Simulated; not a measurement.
# C₂H₆F₂NSc: a spread of methods and bases

How do the results and run time of C₂H₆F₂NSc respond when the settings are drawn wide?

Computed with an electronic-structure code, Gaussian basis. Level: the settings change from run to run.

## Step 1: The geometry

The structure was relaxed beforehand with PBE0-D4 in a triple-zeta def2 set.

SMILES `C[N](C)[Sc]([F])[F]`, 12 atoms, charge 0, spin multiplicity 1.

Atoms are counted from 1 here; the program's logs count them from 0.

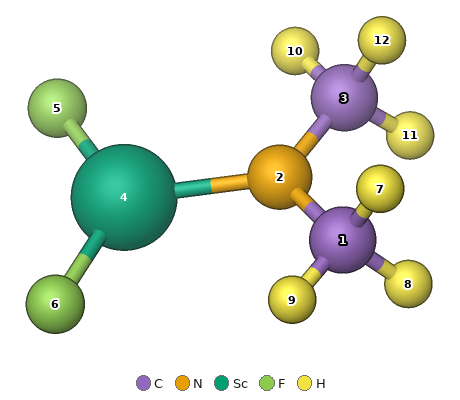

The geometry (carbon purple, nitrogen amber, scandium teal, fluorine green, hydrogen yellow); atoms are numbered from 1 in the order of the file.

## Step 2: revPBE0/x2c-TZVPPall

Options: D4 dispersion.

Input file in.yaml:

```yaml
crystal:
  periodic: [false, false, false]
  atoms:
    - {symbol: C, position_ang: [-0.587654, -0.741500, 1.078449]}
    - {symbol: N, position_ang: [-0.006103, 0.013260, -0.006201]}
    - {symbol: C, position_ang: [1.217508, -0.582099, -0.488451]}
    - {symbol: Sc, position_ang: [-0.789095, 1.658412, -0.739422]}
    - {symbol: F, position_ang: [0.112375, 2.487380, -2.135357]}
    - {symbol: F, position_ang: [-2.373138, 2.263652, 0.017571]}
    - {symbol: H, position_ang: [0.095391, -0.810866, 1.938012]}
    - {symbol: H, position_ang: [-0.829903, -1.770581, 0.774322]}
    - {symbol: H, position_ang: [-1.513138, -0.273647, 1.428382]}
    - {symbol: H, position_ang: [1.641078, 0.004956, -1.309297]}
    - {symbol: H, position_ang: [1.053496, -1.604188, -0.860808]}
    - {symbol: H, position_ang: [1.979183, -0.644798, 0.302820]}
basis:
  gaussian: {orbitals: x2c-TZVPPall}
hamiltonian: {xc: {name: revPBE0}, dispersion: d4}
output: {forces: true}
```

On the command line:

```console
$ dft run in.yaml --threads 4 --pin off --events-out ev --progress --plain --max-ram 11315MiB
```

Log:

```text
Functional definition: revPBE0
  name "revPBE0"
  cite "Zhang & Yang, Phys. Rev. Lett. 80, 890 (1998) doi:10.1103/PhysRevLett.80.890"
  cite "Adamo & Barone, J. Chem. Phys. 110, 6158 (1999) doi:10.1063/1.478522"
  cite "Perdew, Burke & Ernzerhof, Phys. Rev. Lett. 77, 3865 (1996) doi:10.1103/PhysRevLett.77.3865"
  parameter a = 0.25
  parameter kappa = 1.245
  parameter beta = 0.06672455060314922
  exchange = (1 - a)*pbe_x(kappa = kappa, mu = beta*pi^2/3) + a*exact_x
  correlation = pbe_c(beta = beta)
1725 factors; their error is unknown
mean field evaluation 1: about -29887.3486 eV, gradient 8.6e1 eV
mean field evaluation 2: about -29796.3565 eV, gradient 2.5e2 eV
mean field evaluation 4: about -29901.2225 eV, gradient 9.6e0 eV
mean field evaluation 8: about -29901.3979 eV, gradient 2.1e-1 eV
mean field evaluation 16: about -29901.5106 eV, gradient 5.9e-4 eV
mean field -29901.51060004 eV, -1098.8602465796 hartree, gradient 4.2e-5 eV, S^2 0.000000; 0 other end points of the search recorded, 0 dependent functions left out
the calculation of the forces begins
reference -29901.51066617 eV, -1098.8602490099 hartree; 32, 32 occupied and 271, 271 virtual orbitals, 1725 factors
Total energy: -29902.04246714 eV, -1098.8797923349 hartree
Relativity: scalar
Atom 0 at    -0.587654    -0.741500     1.078449 Å, force    -0.050471    -0.078346     0.105306 eV/Å
Atom 1 at    -0.006103     0.013260    -0.006201 Å, force    -0.028816     0.060062    -0.026459 eV/Å
Atom 2 at     1.217508    -0.582099    -0.488451 Å, force     0.118089    -0.063783    -0.041971 eV/Å
Atom 3 at    -0.789095     1.658412    -0.739422 Å, force     0.010696    -0.022445     0.009913 eV/Å
Atom 4 at     0.112375     2.487380    -2.135357 Å, force     0.044032     0.056123    -0.081537 eV/Å
Atom 5 at    -2.373138     2.263652     0.017571 Å, force    -0.091680     0.044243     0.036683 eV/Å
Atom 6 at     0.095391    -0.810866     1.938012 Å, force    -0.014425    -0.001396    -0.008315 eV/Å
Atom 7 at    -0.829903    -1.770581     0.774322 Å, force     0.000306     0.013331     0.008921 eV/Å
Atom 8 at    -1.513138    -0.273647     1.428382 Å, force     0.015602    -0.009904    -0.003902 eV/Å
Atom 9 at     1.641078     0.004956    -1.309297 Å, force    -0.005169    -0.011836     0.013563 eV/Å
Atom 10 at     1.053496    -1.604188    -0.860808 Å, force     0.008345     0.014385     0.002433 eV/Å
Atom 11 at     1.979183    -0.644798     0.302820 Å, force    -0.006510    -0.000433    -0.014634 eV/Å
Dipole moment:     0.189406    -0.398137     0.177387 e Å
```

Run time: 7 s. Hardware: 4 threads of Arm Neoverse V2, shared host; peak memory 1.1 GiB.

Largest force 0.141 eV/Å, dipole 2.28 D.

## Step 3: wPBEh/def2-TZVPD

Options: coordinates scaled by 1.25, high accuracy.

Input file in.yaml:

```yaml
crystal:
  periodic: [false, false, false]
  atoms:
    - {symbol: C, position_ang: [-0.734568, -0.926875, 1.348061]}
    - {symbol: N, position_ang: [-0.007629, 0.016575, -0.007752]}
    - {symbol: C, position_ang: [1.521885, -0.727624, -0.610563]}
    - {symbol: Sc, position_ang: [-0.986369, 2.073014, -0.924278]}
    - {symbol: F, position_ang: [0.140469, 3.109225, -2.669196]}
    - {symbol: F, position_ang: [-2.966422, 2.829564, 0.021964]}
    - {symbol: H, position_ang: [0.119238, -1.013582, 2.422515]}
    - {symbol: H, position_ang: [-1.037379, -2.213226, 0.967902]}
    - {symbol: H, position_ang: [-1.891422, -0.342059, 1.785477]}
    - {symbol: H, position_ang: [2.051347, 0.006194, -1.636621]}
    - {symbol: H, position_ang: [1.316870, -2.005235, -1.076010]}
    - {symbol: H, position_ang: [2.473979, -0.805997, 0.378525]}
basis:
  gaussian: {orbitals: def2-TZVPD}
hamiltonian: {xc: {name: wPBEh}}
accuracy: high
output: {forces: true}
```

Launched as before.

Log:

```text
Functional definition: wPBEh
  name "wPBEh"
  cite "Heyd, Scuseria & Ernzerhof, J. Chem. Phys. 118, 8207 (2003) doi:10.1063/1.1564060"
  cite "Krukau, Vydrov, Izmaylov & Scuseria, J. Chem. Phys. 125, 224106 (2006) doi:10.1063/1.2404663"
  cite "Heyd & Scuseria, J. Chem. Phys. 120, 7274 (2004) doi:10.1063/1.1668634"
  cite "Ernzerhof & Perdew, J. Chem. Phys. 109, 3313 (1998) doi:10.1063/1.476928"
  cite "Perdew, Burke & Ernzerhof, Phys. Rev. Lett. 77, 3865 (1996) doi:10.1103/PhysRevLett.77.3865"
  parent pbe
  parameter a = 0.25
  parameter omega = 0.11/bohr
  exchange = wpbe_x - a*pbe_x_sr(omega) + a*exact_x_sr(omega)
  correlation = pbe_c
5109 factors; integrals over basis functions are off by at most 3.0e-8 eV
217 factors; integrals over basis functions are off by at most 1.3e-9 eV
mean field evaluation 1: about -29764.0578 eV, gradient 8.5e1 eV
mean field evaluation 2: about -28995.8953 eV, gradient 5.9e2 eV
mean field evaluation 4: about -29770.4212 eV, gradient 6.6e1 eV
mean field evaluation 8: about -29779.9543 eV, gradient 3.7e0 eV
mean field evaluation 16: about -29780.0951 eV, gradient 1.7e-2 eV
mean field -29780.09509984 eV, -1094.3983092457 hartree, gradient 3.4e-8 eV, S^2 0.000000; 0 other end points of the search recorded, 0 dependent functions left out
the calculation of the forces begins
reference -29780.09510663 eV, -1094.3983094953 hartree; 32, 32 occupied and 261, 261 virtual orbitals, 5109 factors
Total energy: -29780.09510663 eV, -1094.3983094953 hartree
Atom 0 at    -0.734568    -0.926875     1.348061 Å, force    -0.079947    -0.568686     0.532864 eV/Å
Atom 1 at    -0.007629     0.016575    -0.007752 Å, force     0.446410    -0.941308     0.421479 eV/Å
Atom 2 at     1.521885    -0.727624    -0.610563 Å, force     0.592526    -0.509426    -0.051822 eV/Å
Atom 3 at    -0.986369     2.073014    -0.924278 Å, force     0.091375    -0.191260     0.085725 eV/Å
Atom 4 at     0.140469     3.109225    -2.669196 Å, force    -1.941315    -1.828516     3.041428 eV/Å
Atom 5 at    -2.966422     2.829564     0.021964 Å, force     3.450533    -1.342953    -1.628496 eV/Å
Atom 6 at     0.119238    -1.013582     2.422515 Å, force    -2.698227     0.415968    -3.697199 eV/Å
Atom 7 at    -1.037379    -2.213226     0.967902 Å, force     1.084168     4.338799     1.059042 eV/Å
Atom 8 at    -1.891422    -0.342059     1.785477 Å, force     3.940178    -1.745550    -1.692751 eV/Å
Atom 9 at     2.051347     0.006194    -1.636621 Å, force    -2.028216    -2.273111     3.486884 eV/Å
Atom 10 at     1.316870    -2.005235    -1.076010 Å, force     0.463270     4.283761     1.599374 eV/Å
Atom 11 at     2.473979    -0.805997     0.378525 Å, force    -3.320755     0.362282    -3.156528 eV/Å
Dipole moment:     0.367304    -0.771924     0.343929 e Å
```

It took 29 s on 4 threads of Arm Neoverse V2, shared host; peak memory 2.8 GiB.

Largest force 4.630 eV/Å, dipole 4.43 D.

## Step 4: HF/def2-TZVP

Options: atoms shaken by 0.08 Å.

Input file in.yaml:

```yaml
crystal:
  periodic: [false, false, false]
  atoms:
    - {symbol: C, position_ang: [-0.679317, -0.705067, 0.925851]}
    - {symbol: N, position_ang: [-0.112521, 0.056149, 0.040452]}
    - {symbol: C, position_ang: [1.300220, -0.473490, -0.373043]}
    - {symbol: Sc, position_ang: [-0.810806, 1.719726, -0.784223]}
    - {symbol: F, position_ang: [0.241031, 2.528617, -2.261194]}
    - {symbol: F, position_ang: [-2.407653, 2.371979, -0.051731]}
    - {symbol: H, position_ang: [0.076706, -0.765252, 2.075645]}
    - {symbol: H, position_ang: [-0.798689, -1.783237, 0.820808]}
    - {symbol: H, position_ang: [-1.490051, -0.272402, 1.464081]}
    - {symbol: H, position_ang: [1.671706, -0.009602, -1.396156]}
    - {symbol: H, position_ang: [1.014018, -1.564312, -0.940316]}
    - {symbol: H, position_ang: [2.065521, -0.723755, 0.219333]}
basis:
  gaussian: {orbitals: def2-TZVP}
hamiltonian: {xc: {name: HF}}
output: {forces: true}
```

Launched as before.

Log:

```text
Functional definition: HF
  name "HF"
  cite "Fock, Z. Phys. 61, 126 (1930) doi:10.1007/BF01340294"
  parent pbe
  exchange = exact_x
  correlation = 0
1985 factors; their error is unknown
mean field evaluation 1: about -29721.7685 eV, gradient 6.1e1 eV
mean field evaluation 2: about -29725.5653 eV, gradient 4.9e1 eV
mean field evaluation 4: about -29729.2352 eV, gradient 9.7e-1 eV
mean field evaluation 8: about -29729.2400 eV, gradient 4.1e-2 eV
mean field -29729.85136136 eV, -1092.5518859128 hartree, gradient 1.4e-5 eV, S^2 0.000000; 0 other end points of the search recorded, 0 dependent functions left out
the calculation of the forces begins
reference -29729.85136136 eV, -1092.5518859128 hartree; 32, 32 occupied and 204, 204 virtual orbitals, 1985 factors
Total energy: -29729.85136136 eV, -1092.5518859128 hartree
Atom 0 at    -0.679317    -0.705067     0.925851 Å, force     0.839367    -3.453913     9.054587 eV/Å
Atom 1 at    -0.112521     0.056149     0.040452 Å, force     5.669424     2.364323    -4.393247 eV/Å
Atom 2 at     1.300220    -0.473490    -0.373043 Å, force    -5.894756    -2.082931    -8.359868 eV/Å
Atom 3 at    -0.810806     1.719726    -0.784223 Å, force     0.846654     1.056200    -1.405846 eV/Å
Atom 4 at     0.241031     2.528617    -2.261194 Å, force    -1.147759    -0.794608     1.544332 eV/Å
Atom 5 at    -2.407653     2.371979    -0.051731 Å, force     0.366515    -0.129134    -0.232803 eV/Å
Atom 6 at     0.076706    -0.765252     2.075645 Å, force    -1.618725     0.016036    -2.904751 eV/Å
Atom 7 at    -0.798689    -1.783237     0.820808 Å, force    -0.243091     0.232316    -0.902725 eV/Å
Atom 8 at    -1.490051    -0.272402     1.464081 Å, force    -1.260570     0.146689    -0.496961 eV/Å
Atom 9 at     1.671706    -0.009602    -1.396156 Å, force    -0.658716    -0.035544     2.834026 eV/Å
Atom 10 at     1.014018    -1.564312    -0.940316 Å, force     0.883777     2.600535     2.002953 eV/Å
Atom 11 at     2.065521    -0.723755     0.219333 Å, force     2.217881     0.080031     3.260303 eV/Å
Dipole moment:     0.091819    -0.311251     0.066564 e Å
```

It took 3.1 s on 4 threads of Arm Neoverse V2, shared host; peak memory 0.78 GiB.

Largest force 10.439 eV/Å, dipole 1.59 D.

## Step 5: wB97M-V/def2-SVPD

Options: atoms shaken by 0.15 Å.

Input file in.yaml:

```yaml
crystal:
  periodic: [false, false, false]
  atoms:
    - {symbol: C, position_ang: [-0.569676, -0.799378, 0.965233]}
    - {symbol: N, position_ang: [-0.402171, 0.021065, -0.068835]}
    - {symbol: C, position_ang: [1.130264, -0.697694, -0.400951]}
    - {symbol: Sc, position_ang: [-0.888533, 1.499192, -0.791479]}
    - {symbol: F, position_ang: [0.182441, 2.633945, -2.424763]}
    - {symbol: F, position_ang: [-2.399914, 2.066450, -0.303817]}
    - {symbol: H, position_ang: [0.172117, -0.757702, 1.716335]}
    - {symbol: H, position_ang: [-0.706513, -1.454060, 0.728941]}
    - {symbol: H, position_ang: [-1.523936, -0.269800, 1.727724]}
    - {symbol: H, position_ang: [1.707337, -0.152407, -1.381084]}
    - {symbol: H, position_ang: [0.936626, -1.379977, -0.711069]}
    - {symbol: H, position_ang: [1.969965, -0.502169, 0.198905]}
basis:
  gaussian: {orbitals: def2-SVPD}
hamiltonian: {xc: {name: wB97M-V}}
```

Same command.

Log:

```text
Functional definition: wB97M-V
  name "wB97M-V"
  cite "Mardirossian & Head-Gordon, J. Chem. Phys. 144, 214110 (2016) doi:10.1063/1.4952647"
  cite "Becke, J. Chem. Phys. 107, 8554 (1997) doi:10.1063/1.475007"
  cite "Vydrov & Van Voorhis, J. Chem. Phys. 133, 244103 (2010) doi:10.1063/1.3521275"
  # Of w^i u^j: cxij and so on, Table III.
  parameter omega = 0.3/bohr
  parameter cx = 0.15
  parameter cx01 = 1.007
  parameter cx10 = 0.259
  parameter css00 = 0.443
  parameter css04 = -1.437
  parameter css10 = -4.535
  parameter css20 = -3.390
  parameter css43 = 4.278
  parameter cos00 = 1.000
  parameter cos10 = 1.358
  parameter cos20 = 2.924
  parameter cos21 = -8.812
  parameter cos60 = -1.390
  parameter cos61 = 9.142
  parameter b = 6.0
  parameter c = 0.01
  gx(w, u) = 1 - cx + cx01*u + cx10*w
  gss(w, u) = css00 + css04*u^4 + css10*w + css20*w^2 + css43*w^4*u^3
  gos(w, u) = cos00 + cos10*w + (cos20 + cos21*u)*w^2 + (cos60 + cos61*u)*w^6
  exchange = spin_sum(e_x_unif_sr(omega)*gx(b97_w, b97_u_x)) + cx*exact_x_sr(omega) + exact_x_lr(omega)
  correlation = spin_sum(e_c_pw_mod_same_spin*gss(b97_w, b97_u_same))
      + integral(e_c_pw_mod_opposite_spin*gos(b97_w_opposite, b97_u_opposite)) + vv10(b, c)
1716 factors; their error is unknown
582 factors; integrals over basis functions are off by at most 1.9e-5 eV
mean field evaluation 1: about -29761.3984 eV, gradient 7.6e1 eV
mean field evaluation 2: about -29750.5879 eV, gradient 1.2e2 eV
mean field evaluation 4: about -29773.2014 eV, gradient 3.6e0 eV
mean field evaluation 8: about -29773.2239 eV, gradient 1.7e-1 eV
mean field evaluation 16: about -29773.2718 eV, gradient 9.2e-4 eV
mean field -29773.27178872 eV, -1094.1475571870 hartree, gradient 8.6e-5 eV, S^2 0.000000; 0 other end points of the search recorded, 0 dependent functions left out
reference -29773.27186514 eV, -1094.1475599953 hartree; 32, 32 occupied and 156, 156 virtual orbitals, 1716 factors
Total energy: -29773.27186514 eV, -1094.1475599953 hartree
```

It took 10 s on 4 threads of Arm Neoverse V2, shared host.

(Part 1 of 2 ends here.)
